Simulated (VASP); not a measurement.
# NiO: crystal structure

NiO in the cubic space group Fm3̄m; a = 4.105 Å. Cell and atoms were relaxed with PBEsol+U in VASP.

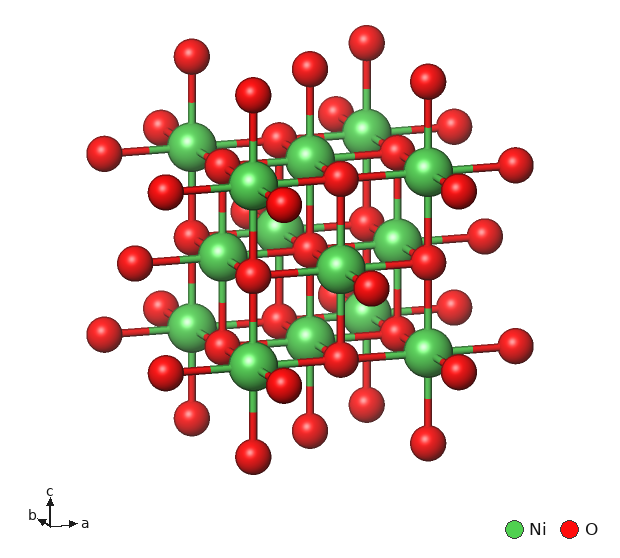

Atoms beyond the cell are drawn where they complete the neighbours of those inside.

**How many O atoms surround each Ni, and how are they arranged?** Six O, at the corners of a regular octahedron, 2.05 Å away.

**And seen from O: to which atoms is it bound?** To six Ni.

**Which formula do these two numbers give?** Each Ni has 6 bonds to O and each O has 6 to Ni, so there is 6/6 = 1 O for each Ni: NiO.

Run time: 39 s on 8 MPI ranks of Intel Xeon Platinum 8488C (Sapphire Rapids), shared host (VASP, cell relaxation, PBEsol+U, spin-polarised, NiO, 4 atoms, k-mesh 8×8×8, cutoff 520 eV).
